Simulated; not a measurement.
# Neighbours in AuCl, shell by shell

AuCl in the tetragonal space group I4₁/amd; a = 7.206 Å and c = 8.799 Å. The picture shows the structure after relaxing cell and atoms with PBE.

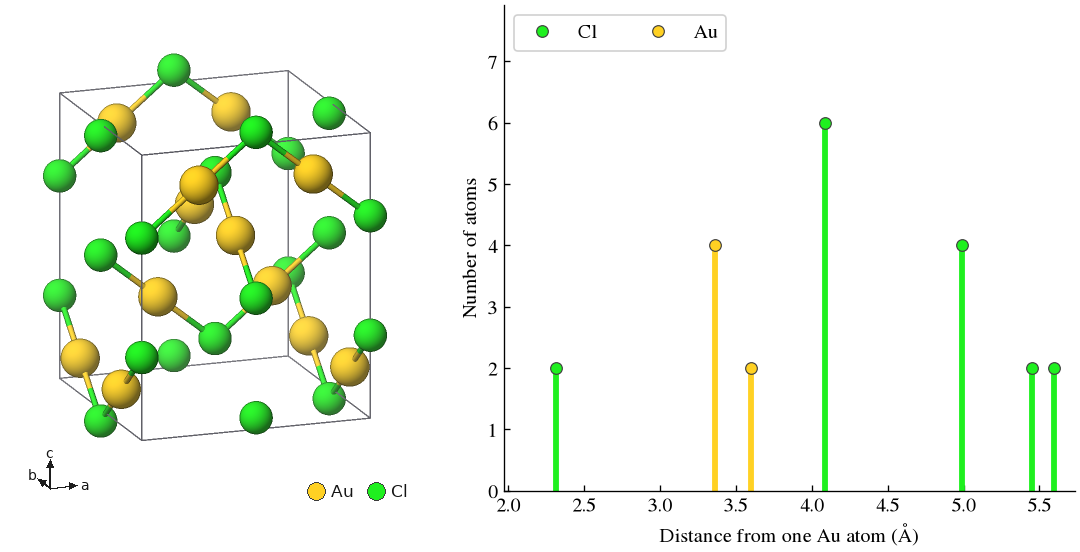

Counting outward from one Au, the atoms come in shells: 2 Cl at 2.32 Å, 4 Au at 3.37 Å, 2 Au at 3.60 Å and 6 Cl at 4.09 Å. These are the distances at which a pair distribution function of the crystal peaks. The nearest other Au atoms lie 3.37 Å away, 1.45 times as far as the first shell.

| distance (Å) | element | atoms |
| --- | --- | --- |
| 2.317 | Cl | 2 |
| 3.366 | Au | 4 |
| 3.603 | Au | 2 |
| 4.090 | Cl | 6 |
| 4.988 | Cl | 4 |
| 5.448 | Cl | 2 |
| 5.597 | Cl | 2 |

Whether AuCl takes this structure at room conditions isn't tested here.

The run (cell relaxation, PBE, AuCl, 8 atoms, k-mesh 6×6×6, cutoff 420 eV) took 75 s on 1 thread of Intel Xeon Platinum 8488C (Sapphire Rapids), shared host.
